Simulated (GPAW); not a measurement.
# Near-edge structure at the N K edge of Ca2NF (R-3m), part 2 of 3

What does one-electron theory with a core hole give for the N K edge of Ca2NF (R-3m)?

GPAW 26.7.0; X-ray absorption from dipole matrix elements to empty bands, plane-wave PAW LDA.

So far. Step 2 (The field without a hole): The mesh shows a gap of 1.71 eV, so the hole is first treated in a charged cell, without the excited electron. Step 3 (Spectrum without a core hole, N atom 4): Main maxima below 24 eV (height): 4.4 eV (1.98), 6.5 eV (2.81), 10.3 eV (1.26), 13.2 eV (1.04) and 23.3 eV (1.25). A K edge sees empty p states on the absorber.

**5. Spectrum with FCH, N atom 4**

The holes are 7.1 Å apart. In GPAW the data set carries the hole's charge, so charge=0 means a charged cell and charge=-1 a neutral one. The excited electron is left out and a uniform background balances the charge. After the field has converged, empty bands are computed with the density fixed and the dipole matrix elements are summed.

The input, xas.py:

```python
import numpy as np
from ase import Atoms
from ase.parallel import parprint, paropen
from gpaw import GPAW, PW, FermiDirac, Mixer, MixerDif, setup_paths
from gpaw.test import gen
setup_paths.insert(0, '.')
gen('N', name='fch1s', xcname='LDA', corehole=(1, 0, 1), write_xml=True)
from gpaw.mpi import world
world.barrier()

atoms = Atoms('Ca8F4N4',
    cell=[[-7.08696644, 0, 0],
     [3.54348322, -6.13749297, 0],
     [3.54348322, -2.04583099, 5.82152056]],
    scaled_positions=[[0.738598, 0.261402, 0.215794],
     [0.238598, 0.761402, 0.215794],
     [0.238598, 0.261402, 0.215794],
     [0.738598, 0.761402, 0.215794],
     [0.261402, 0.738598, 0.784206],
     [0.761402, 0.238598, 0.784206],
     [0.761402, 0.738598, 0.784206],
     [0.261402, 0.238598, 0.784206],
     [0.5, 0.5, 0.5],
     [0, 0, 0.5],
     [0, 0.5, 0.5],
     [0.5, 0, 0.5],
     [0, 0, 0],
     [0.5, 0.5, 0],
     [0.5, 0, 0],
     [0, 0.5, 0]],
    pbc=True)
atoms.calc = calc = GPAW(legacy_gpaw=True, mode=PW(500), xc='LDA', setups={12: 'fch1s'},
    kpts={'size': (3, 3, 3), 'gamma': True}, occupations=FermiDirac(0.02),
    charge=0, mixer=Mixer(0.1, 5, 50), maxiter=150,
    convergence={'density': 0.0001}, txt='scf.txt')
energy = atoms.get_potential_energy() + calc.get_reference_energy()
ef = calc.get_fermi_level()
out = dict(energy=energy, fermi=ef, forces=atoms.get_forces().tolist())
parprint(f'all-electron energy {energy:.4f} eV, Fermi level {ef:.4f} eV')
ev = np.array([[calc.get_eigenvalues(k, s) for k in range(len(calc.get_ibz_k_points()))] for s in range(calc.get_number_of_spins())])
out['homo'], out['lumo'], out['counts'] = ev[ev < ef].max(), ev[ev > ef].min(), sorted(set((ev < ef).sum((0, 2)).tolist()))
out['filled'] = (ev[:, 0] < ef).sum(1).tolist()

from ase.units import Ha
from gpaw.xas import dipole_matrix_elements
nb = int(calc.get_number_of_electrons() / 2) + 153
top, nb = nb, nb + 8 + nb // 12
nscf = calc.fixed_density(kpts={'size': (4, 4, 4), 'gamma': True}, nbands=nb,
    convergence={'bands': top, 'eigenstates': 1e-5}, maxiter=60, txt='nscf.txt')
cell = atoms.cell.array
ops = [cell.T @ U.T @ np.linalg.inv(cell.T) for U in nscf.wfs.kd.symmetry.op_scc]
filled = [64]  # bands filled in the ground state, by spin
E = np.arange(-6, 34, 0.1)
fwhm = np.interp(E, [4, 25], [0.9, 3.5])
Y, X, zero, highest = 0, 0, 1e9, 1e9
for spin in range(nscf.get_number_of_spins()):
    wfs = nscf.wfs
    A = dipole_matrix_elements(wfs.setups[12])
    eps = np.zeros((wfs.kd.nibzkpts, nb))
    d = np.zeros((3, A.shape[1], wfs.kd.nibzkpts, nb), complex)
    for kpt in wfs.kpt_u:
        if kpt.s == spin and 12 in kpt.P_ani:
            eps[kpt.k] = kpt.eps_n * Ha
            d[:, :, kpt.k] = (kpt.weight * wfs.nspins / 2) ** 0.5 * np.inner(A, kpt.P_ani[12])
    world.sum(eps)
    world.sum(d)
    T = np.einsum('amkn,bmkn->abkn', d, d.conj()).real
    T = sum(np.einsum('ai,ijkn,bj->abkn', R, T, R) for R in ops) / len(ops)
    empty = np.ones_like(eps, bool) & (np.arange(nb) >= filled[spin])
    zero, highest = min(zero, eps[empty].min()), min(highest, eps[:, top - 1].min())
    lines = [(eps, T, empty)] if spin == 0 else lines + [(eps, T, empty)]
for eps, T, empty in lines:
    f = np.einsum('aakn->akn', T).reshape(3, -1)
    x = eps.ravel() - zero
    w = np.interp(x, E, fwhm) / 2.35482
    g = np.exp(-0.5 * ((E[:, None] - x) / w) ** 2) / (w * (2 * np.pi) ** 0.5)
    Y = Y + (f * empty.ravel()) @ g.T
    X = X + (f * ~empty.ravel()) @ g.T
out.update(E=E.round(2).tolist(), xas=Y.tolist(), xes=X.tolist(), zero=zero, valid=highest - zero, nk=len(eps), nb=nb)
for i in range(0, len(E), 10):
    parprint(f'{E[i]:7.2f}', *(f'{v:10.3e}' for v in Y[:, i]))
import json
with paropen('out.json', 'w') as f:
    json.dump(out, f)
```

Run with:

```console
$ OMP_NUM_THREADS=1 mpirun -n 4 gpaw python xas.py
```

Numbers of over 12 decimals in the logs are rounded to 6 here.

Log:

```text
Input parameters:
  convergence: {density: 0.0001}
  kpts: {gamma: True,
         size: (3, 3, 3)}
  maxiter: 150
  mixer: {backend: pulay,
          beta: 0.1,
          method: separate,
          nmaxold: 5,
          weight: 50}
  mode: {ecut: 500.0,
         name: pw}
  occupations: {fixmagmom: False,
                name: fermi-dirac,
                width: 0.02}
  setups: {12: fch1s}

Initialize ...

[... PAW data sets ...]

Reference energy: -163993.895530  # eV

Spin-paired calculation

[... convergence settings ...]
Symmetries present (total): 4
  [... symmetry matrices ...]

27 k-points: 3 x 3 x 3 Monkhorst-Pack grid
10 k-points in the irreducible part of the Brillouin zone
       k-points in crystal coordinates                weights
   0:     0.00000000    0.00000000    0.00000000          1/27
   1:     0.00000000    0.00000000    0.33333333          2/27
   2:     0.00000000    0.33333333   -0.33333333          2/27
   3:     0.00000000    0.33333333    0.00000000          2/27
   4:     0.00000000    0.33333333    0.33333333          2/27
   5:     0.33333333    0.00000000   -0.33333333          4/27
   6:     0.33333333    0.00000000    0.00000000          4/27
   7:     0.33333333    0.00000000    0.33333333          4/27
   8:     0.33333333    0.33333333    0.00000000          4/27
   9:     0.33333333    0.33333333    0.33333333          2/27

Wave functions: Plane wave expansion
  Cutoff energy: 500.000 eV
  Number of coefficients (min, max): 6387, 6441
  Pulay-stress correction: 0.000000 eV/Ang^3 (de/decut=0.000000)
  Using FFTW library
  Wavefunction extrapolation:
    Improved wavefunction reuse through dual PAW basis

Occupation numbers: Fermi-Dirac:
  width: 0.0200  # eV

Eigensolver
   Davidson(niter=2)

Densities:
  Coarse grid: 40*40*40 grid
  Fine grid: 80*80*80 grid
  Total Charge: 1.000000

Density mixing:
  Method: separate
  Backend: pulay
  Linear mixing parameter: 0.1
  old densities: 5
  Width of damping distribution: 1.1
  Damping of long wavelength oscillations: 50

[... Hamiltonian set-up ...]
Number of atoms: 16
Number of atomic orbitals: 72
Number of bands in calculation: 72
Number of valence electrons: 128
Bands to converge: occupied

... initialized

Initializing position-dependent things.

Density initialized from atomic densities
Creating initial wave functions:
  72 bands from LCAO basis set

             Ca       Ca
                Ca      Ca
                 F        F
         Ca       Ca
           N       N
            Ca       Ca

Atomic positions and initial magnetic moments

Positions:
   0 Ca    -3.543483   -2.045831    1.256249    ( 0.0000,  0.0000,  0.0000)
   1 Ca     1.771742   -5.114577    1.256249    ( 0.0000,  0.0000,  0.0000)
   2 Ca    -0.000000   -2.045831    1.256249    ( 0.0000,  0.0000,  0.0000)
   3 Ca    -1.771742   -5.114577    1.256249    ( 0.0000,  0.0000,  0.0000)
   4 Ca     3.543483   -6.137493    4.565271    ( 0.0000,  0.0000,  0.0000)
   5 Ca    -1.771742   -3.068746    4.565271    ( 0.0000,  0.0000,  0.0000)
   6 Ca    -0.000000   -6.137493    4.565271    ( 0.0000,  0.0000,  0.0000)
[...]
13 N     -1.771742   -3.068746    0.000000    ( 0.0000,  0.0000,  0.0000)
  14 N     -3.543483    0.000000    0.000000    ( 0.0000,  0.0000,  0.0000)
  15 N      1.771742   -3.068746    0.000000    ( 0.0000,  0.0000,  0.0000)

Unit cell:
           periodic     x           y           z      points  spacing
  1. axis:    yes   -7.086966    0.000000    0.000000    40     0.1448
  2. axis:    yes    3.543483   -6.137493    0.000000    40     0.1448
  3. axis:    yes    3.543483   -2.045831    5.821521    40     0.1455

  Lengths:   7.086966   7.086966   7.115603
  Angles:   60.133037 119.866963 120.000000

Effective grid spacing dv^(1/3) = 0.1582

iter:   1  -145.035287
iter:   2  -132.552902   -0.39  -0.95
iter:   3  -121.145997   -0.15  -1.06
iter:   4  -120.565058   -1.43  -1.33
iter:   5  -120.234679   -1.29  -1.42
iter:   6  -120.239781   -0.96  -1.67
iter:   7  -119.839610   -1.54  -1.81
iter:   8  -119.737174   -2.38  -2.03
iter:   9  -119.778516   -1.89  -2.27
iter:  10  -119.704138   -2.31  -2.35
iter:  11  -119.700900   -3.30  -2.80
iter:  12  -119.700279c  -4.64  -3.00
iter:  13  -119.701338c  -3.70  -3.13
iter:  14  -119.699891c  -3.93  -3.12
iter:  15  -119.699931c  -4.60  -3.55
iter:  16  -119.699845c  -5.26  -3.47
iter:  17  -119.699927c  -5.45  -3.52
iter:  18  -119.699833c  -4.80  -3.57
iter:  19  -119.699918c  -5.04  -3.91
iter:  20  -119.699815c  -4.90  -3.70
iter:  21  -119.699809c  -6.78  -4.28c
iter:  22  -119.699811c  -6.09  -4.46c
iter:  23  -119.699807c  -6.78  -4.48c
iter:  24  -119.699809c  -6.59  -4.84c
iter:  25  -119.699808c  -8.14c -4.65c

Converged after 25 iterations.

Dipole moment: (-0.000000, 0.000000, 0.000000) |e|*Ang

Energy contributions relative to reference atoms: (reference = -163993.895530)

Kinetic:        +30.780519
Potential:      -30.165687
External:        +0.000000
XC:            -115.689446
Entropy (-ST):   -0.000000
Local:           -4.625195
SIC:             +0.000000
--------------------------
Free energy:   -119.699808
Extrapolated:  -119.699808

Showing only first 2 kpts
 Kpt  Band  Eigenvalues  Occupancy
  0    62      5.02778    2.00000
  0    63      5.02779    2.00000
  0    64      6.70395    0.00000
  0    65      7.24681    0.00000

  1    62      4.98719    2.00000
  1    63      4.98720    2.00000
  1    64      7.46932    0.00000
[...]
Fermi level: 6.08201

Gap: 1.676 eV
Transition (v -> c):
  (s=0, k=0, n=63, [0.00, 0.00, 0.00]) -> (s=0, k=0, n=64, [0.00, 0.00, 0.00])
No difference between direct/indirect transitions

Forces in eV/Ang:
  0 Ca    0.00000   -0.00000    0.09916
  1 Ca   -0.38013    0.21947    0.19614
  2 Ca    0.00000   -0.43894    0.19614
  3 Ca    0.38013    0.21947    0.19614
  4 Ca    0.00000    0.00000   -0.09916
  5 Ca    0.38013   -0.21947   -0.19614
  6 Ca    0.00000    0.43894   -0.19614
[...]
13 N     0.00000    0.00000    0.00000
 14 N     0.00000    0.00000    0.00000
 15 N     0.00000    0.00000    0.00000
Scalar-relativistic atomic LDA calculation for N (Nitrogen, Z=7)
Core hole in 1s state (1s occupation: 1.0)
300 radial gridpoints.
|------------------------------------------------|
|------------------------------------------------|
[... the atom generator's iteration count ...]

Energy contributions:
-------------------------
Kinetic:      +38.530757
XC:            -4.452581
Potential:    -72.816894
-------------------------
Total:        -38.738717

state      eigenvalue         ekin         rmax
-----------------------------------------------
1s^1.0 :   -16.643762    23.347388        0.145
2s^2.0 :    -1.332146     3.154276        0.915
2p^3.0 :    -0.925852     2.958273        0.782
-----------------------------------------------
(units: Bohr and Hartree)

Generating PAW setup
Kinetic energy of the core from tauc = 23.362075
Cutoffs:
rc(s)=1.140
rc(p)=1.000
rc(d)=1.090
rc(vbar)=1.120
rc(comp)=1.090
rc(nct)=1.140

Kinetic energy of the core states: 23.347388
Charge: 1.0
Core electrons: 1.0
Valence electrons: 5.0
Pseudo-core charge: 0.003881
Shape function alpha=8.417
Pseudo-electron charge 4.904142
state    eigenvalue         norm
--------------------------------
2s(2) :    -1.332146     1.098259
*s    :    -0.332146
2p(3) :    -0.925852     0.901248
*p    :     0.074148
*d    :     0.000000
--------------------------------

Diagonalizing with gridspacing h=0.050

state   all-electron     PAW
-------------------------------
2s:      -1.332146    -1.333594
2p:      -0.925852    -0.929974
*d:                   -0.063788
*f:                   -0.013854
-------------------------------
all-electron energy -164113.5953 eV, Fermi level 6.0820 eV
[...]
31.00  1.112e-04  1.112e-04  8.901e-05
  32.00  1.128e-04  1.129e-04  7.827e-05
  33.00  1.015e-04  1.019e-04  6.723e-05
```

It took 4.8 min on 4 MPI ranks of Arm Neoverse V2, shared host; peak memory 0.6 GiB; 19 min of CPU time.

The N K spectrum, N atom 4, full core hole (charged cell) (energy from the lowest empty level; intensity scaled to a mean of 1 over the first 20 eV; polarised curves are means over the symmetry-equivalent atoms):

| E (eV) | isotropic | ε ⊥ c | ε ∥ c |
| --- | --- | --- | --- |
| -2.0 | 0.00 | 0.00 | 0.00 |
| -0.5 | 0.00 | 0.00 | 0.00 |
| 1.0 | 0.28 | 0.26 | 0.30 |
| 2.5 | 1.63 | 1.18 | 2.54 |
| 4.0 | 2.32 | 2.62 | 1.73 |
| 5.5 | 2.48 | 2.67 | 2.10 |
| 7.0 | 0.82 | 0.74 | 0.98 |
| 8.5 | 0.82 | 0.70 | 1.05 |
| 10.0 | 1.14 | 1.29 | 0.86 |
| 11.5 | 0.79 | 1.00 | 0.37 |
| 13.0 | 0.90 | 0.97 | 0.75 |
| 14.5 | 0.61 | 0.50 | 0.82 |
| 16.0 | 0.49 | 0.40 | 0.66 |
| 17.5 | 0.46 | 0.44 | 0.51 |
| 19.0 | 0.67 | 0.67 | 0.68 |
| 20.5 | 1.07 | 0.94 | 1.33 |
| 22.0 | 1.35 | 1.19 | 1.67 |
| 23.5 | 1.22 | 1.29 | 1.08 |
| 25.0 | 0.80 | 0.92 | 0.56 |
| 26.5 | 0.54 | 0.60 | 0.44 |
| 28.0 | 0.63 | 0.65 | 0.60 |

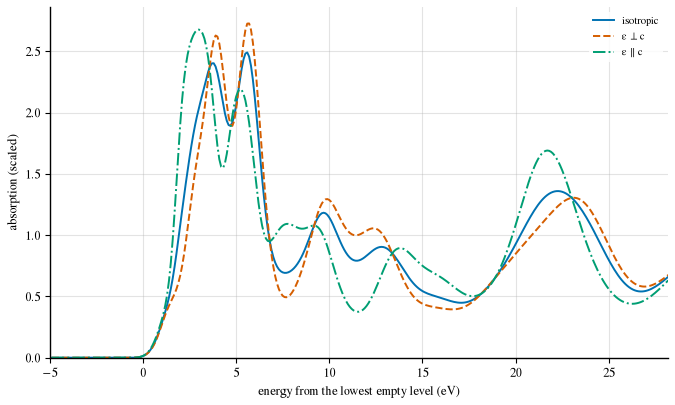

The N K edge, N atom 4, full core hole (charged cell): main maxima at 3.8, 5.6 and 22.3 eV.

Main maxima below 24 eV (height): 3.8 eV (2.40), 5.6 eV (2.49), 9.7 eV (1.18), 12.8 eV (0.90) and 22.3 eV (1.36). 

The hole costs E(hole) − E(ground) = 393.18 eV, and the lowest empty level of the hole cell on the spectrum's mesh lies at 6.70 eV, which puts the zero at 399.88 eV. One term is added: -7.76 eV, since the hole is spin-paired here and a spin-polarised one costs that much less in the free atom (computed apart). The photon energy is then 392.12 eV. The functional and the charged cell's background leave an error in such absolute values: in the free atom LDA prices this hole 3.5 eV below PBE (computed apart), and PBE is itself good to a few eV.

**6. Reference energy of the cell**

The cell and mesh change for the next run, so it gets a reference energy of its own.

The input, scf.py:

```python
import numpy as np
from ase import Atoms
from ase.parallel import parprint, paropen
from gpaw import GPAW, PW, FermiDirac, Mixer, MixerDif, setup_paths
from gpaw.test import gen
setup_paths.insert(0, '.')
gen('N', name='nch1s', xcname='LDA', corehole=(1, 0, 0), write_xml=True)
from gpaw.mpi import world
world.barrier()

atoms = Atoms('Ca2FN',
    cell=[[-3.54348322, 0, 0],
     [1.77174161, -3.06874649, 0],
     [1.77174161, 1.0229155, 5.82152056]],
    scaled_positions=[[0.477196, 0.738598, 0.215794],
     [0.522804, 0.261402, 0.784206],
     [0, 0.5, 0.5],
     [0, 0, 0]],
    pbc=True)
atoms.calc = calc = GPAW(legacy_gpaw=True, mode=PW(500), xc='LDA', setups={3: 'nch1s'},
    kpts={'size': (6, 6, 6), 'gamma': True}, occupations=FermiDirac(0.02),
    charge=0, mixer=Mixer(0.1, 5, 50), maxiter=150,
    convergence={'density': 0.0001}, txt='scf.txt')
energy = atoms.get_potential_energy() + calc.get_reference_energy()
ef = calc.get_fermi_level()
out = dict(energy=energy, fermi=ef, forces=atoms.get_forces().tolist())
parprint(f'all-electron energy {energy:.4f} eV, Fermi level {ef:.4f} eV')
ev = np.array([[calc.get_eigenvalues(k, s) for k in range(len(calc.get_ibz_k_points()))] for s in range(calc.get_number_of_spins())])
out['homo'], out['lumo'], out['counts'] = ev[ev < ef].max(), ev[ev > ef].min(), sorted(set((ev < ef).sum((0, 2)).tolist()))
out['filled'] = (ev[:, 0] < ef).sum(1).tolist()
import json
with paropen('out.json', 'w') as f:
    json.dump(out, f)
```

Run with:

```console
$ OMP_NUM_THREADS=1 mpirun -n 4 gpaw python scf.py
```

Log:

```text
Input parameters:
  convergence: {density: 0.0001}
  kpts: {gamma: True,
         size: (6, 6, 6)}
  maxiter: 150
  mixer: {backend: pulay,
          beta: 0.1,
          method: separate,
          nmaxold: 5,
          weight: 50}
  mode: {ecut: 500.0,
         name: pw}
  occupations: {fixmagmom: False,
                name: fermi-dirac,
                width: 0.02}
  setups: {3: nch1s}

Initialize ...

[...]
warnings.warn('Using symmetrized grid: ({},{},{}).\n'.format(*N_c))
<dir> UserWarning: Using symmetrized grid: (32,32,32).

  warnings.warn('Using symmetrized grid: ({},{},{}).\n'.format(*N_c))
<dir> UserWarning: Initial realspace grid (20,20,32) inconsistent with symmetries.
  warnings.warn(
<dir> UserWarning: Using symmetrized grid: (32,32,32).

  warnings.warn('Using symmetrized grid: ({},{},{}).\n'.format(*N_c))
all-electron energy -41126.6953 eV, Fermi level 5.9404 eV
[key lines of the parts left out:]
Converged after 20 iterations.
Dipole moment: (-0.000000, 0.000000, 0.000000) |e|*Ang
Free energy:    -24.036351
Fermi level: 5.94036
```

Elapsed: 18 s, on 4 MPI ranks; peak memory 0.22 GiB.

**7. Spectrum with FCH, N atom 4**

A smaller cell brings the holes closer; here they are 3.5 Å apart.

Changed against the first core-hole run: supercell atoms from 16 to 4; the field's mesh follows (3×3×3 to 6×6×6).

xas.py: that of step 5 with these lines changed.

```diff
@@ -10,25 +10,13 @@
 
-atoms = Atoms('Ca8F4N4',
-    cell=[[-7.08696644, 0, 0],
-     [3.54348322, -6.13749297, 0],
-     [3.54348322, -2.04583099, 5.82152056]],
-    scaled_positions=[[0.738598, 0.261402, 0.215794],
-     [0.238598, 0.761402, 0.215794],
-     [0.238598, 0.261402, 0.215794],
-     [0.738598, 0.761402, 0.215794],
-     [0.261402, 0.738598, 0.784206],
-     [0.761402, 0.238598, 0.784206],
-     [0.761402, 0.738598, 0.784206],
-     [0.261402, 0.238598, 0.784206],
-     [0.5, 0.5, 0.5],
-     [0, 0, 0.5],
+atoms = Atoms('Ca2FN',
+    cell=[[-3.54348322, 0, 0],
+     [1.77174161, -3.06874649, 0],
+     [1.77174161, 1.0229155, 5.82152056]],
+    scaled_positions=[[0.477196, 0.738598, 0.215794],
+     [0.522804, 0.261402, 0.784206],
      [0, 0.5, 0.5],
-     [0.5, 0, 0.5],
-     [0, 0, 0],
-     [0.5, 0.5, 0],
-     [0.5, 0, 0],
-     [0, 0.5, 0]],
+     [0, 0, 0]],
     pbc=True)
-atoms.calc = calc = GPAW(legacy_gpaw=True, mode=PW(500), xc='LDA', setups={12: 'fch1s'},
-    kpts={'size': (3, 3, 3), 'gamma': True}, occupations=FermiDirac(0.02),
+atoms.calc = calc = GPAW(legacy_gpaw=True, mode=PW(500), xc='LDA', setups={3: 'fch1s'},
+    kpts={'size': (6, 6, 6), 'gamma': True}, occupations=FermiDirac(0.02),
     charge=0, mixer=Mixer(0.1, 5, 50), maxiter=150,
@@ -45,5 +33,5 @@
 from gpaw.xas import dipole_matrix_elements
-nb = int(calc.get_number_of_electrons() / 2) + 153
+nb = int(calc.get_number_of_electrons() / 2) + 41
 top, nb = nb, nb + 8 + nb // 12
-nscf = calc.fixed_density(kpts={'size': (4, 4, 4), 'gamma': True}, nbands=nb,
+nscf = calc.fixed_density(kpts={'size': (8, 8, 8), 'gamma': True}, nbands=nb,
     convergence={'bands': top, 'eigenstates': 1e-5}, maxiter=60, txt='nscf.txt')
@@ -51,3 +39,3 @@
 ops = [cell.T @ U.T @ np.linalg.inv(cell.T) for U in nscf.wfs.kd.symmetry.op_scc]
-filled = [64]  # bands filled in the ground state, by spin
+filled = [16]  # bands filled in the ground state, by spin
 E = np.arange(-6, 34, 0.1)
@@ -57,3 +45,3 @@
     wfs = nscf.wfs
-    A = dipole_matrix_elements(wfs.setups[12])
+    A = dipole_matrix_elements(wfs.setups[3])
     eps = np.zeros((wfs.kd.nibzkpts, nb))
@@ -61,5 +49,5 @@
     for kpt in wfs.kpt_u:
-        if kpt.s == spin and 12 in kpt.P_ani:
+        if kpt.s == spin and 3 in kpt.P_ani:
             eps[kpt.k] = kpt.eps_n * Ha
-            d[:, :, kpt.k] = (kpt.weight * wfs.nspins / 2) ** 0.5 * np.inner(A, kpt.P_ani[12])
+            d[:, :, kpt.k] = (kpt.weight * wfs.nspins / 2) ** 0.5 * np.inner(A, kpt.P_ani[3])
     world.sum(eps)
```

Run with:

```console
$ OMP_NUM_THREADS=1 mpirun -n 4 gpaw python xas.py
```

Log:

```text
Input parameters:
  convergence: {density: 0.0001}
  kpts: {gamma: True,
         size: (6, 6, 6)}
  maxiter: 150
  mixer: {backend: pulay,
          beta: 0.1,
          method: separate,
          nmaxold: 5,
          weight: 50}
  mode: {ecut: 500.0,
         name: pw}
  occupations: {fixmagmom: False,
                name: fermi-dirac,
                width: 0.02}
  setups: {3: fch1s}

Initialize ...

[...]
warnings.warn(
<dir> UserWarning: Using symmetrized grid: (32,32,32).

  warnings.warn('Using symmetrized grid: ({},{},{}).\n'.format(*N_c))
<dir> UserWarning: Using symmetrized grid: (32,32,32).

  warnings.warn('Using symmetrized grid: ({},{},{}).\n'.format(*N_c))
all-electron energy -40733.5711 eV, Fermi level 4.2579 eV
[...]
32.00  1.160e-04  1.160e-04  8.083e-05
  33.00  9.794e-05  9.794e-05  6.998e-05
[key lines of the parts left out:]
Converged after 23 iterations.
Dipole moment: (-0.000000, 0.000000, 0.000000) |e|*Ang
Free energy:    -47.652387
Fermi level: 4.25789
```

The job ended after 73 s (4 MPI ranks; peak memory 0.38 GiB; 4.8 min of CPU time).

These settings depart from the first run's and aren't meant as converged.

Against the first run the r.m.s. difference is 19 %. The highest intensity below 16 eV goes from 5.6 eV (2.49) to 5.3 eV (2.82).

| E (eV) | first run | this run |
| --- | --- | --- |
| -2.0 | 0.00 | 0.00 |
| -0.5 | 0.00 | 0.00 |
| 1.0 | 0.28 | 0.38 |
| 2.5 | 1.63 | 2.37 |
| 4.0 | 2.32 | 1.68 |
| 5.5 | 2.48 | 2.73 |
| 7.0 | 0.82 | 0.80 |
| 8.5 | 0.82 | 1.04 |
| 10.0 | 1.14 | 0.83 |
| 11.5 | 0.79 | 0.89 |
| 13.0 | 0.90 | 0.94 |
| 14.5 | 0.61 | 0.52 |
| 16.0 | 0.49 | 0.43 |
| 17.5 | 0.46 | 0.43 |
| 19.0 | 0.67 | 0.66 |
| 20.5 | 1.07 | 1.16 |
| 22.0 | 1.35 | 1.52 |
| 23.5 | 1.22 | 1.17 |
| 25.0 | 0.80 | 0.65 |
| 26.5 | 0.54 | 0.49 |
| 28.0 | 0.63 | 0.63 |

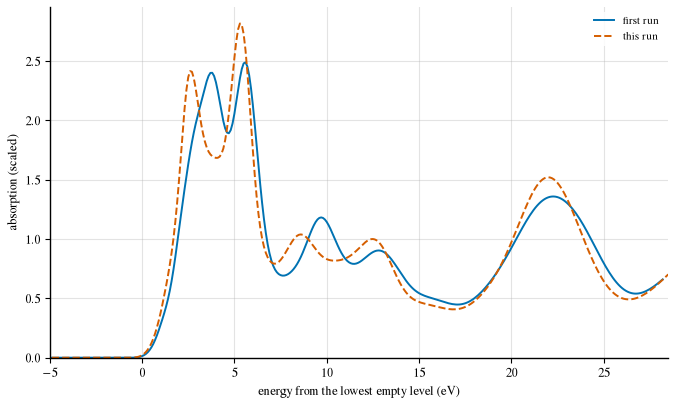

This run beside the first core-hole run.

(Continued in part 3 of 3.)

[Banner, clock and machine lines of the logs are left out without a mark of their own.]

[Logs are printed without paths, hosts, clocks, repeated set-up lines and the standing remarks that a program may print on its own settings, such as how far it seeks lower states.]

[Hosts, paths, dates, database ids (printed as entryN), source tags and the programs' standing remarks are cut or masked in the printed files.]

[Lists of maxima count a maximum above −3 eV only where it reaches 4 % of the highest in the window and stands out from its surroundings by 2 % of it (1.5 % where it reaches 55 %); shoulders and weaker maxima are passed over, and of the rest the first, up to two pre-edge ones and the few strongest are named.]
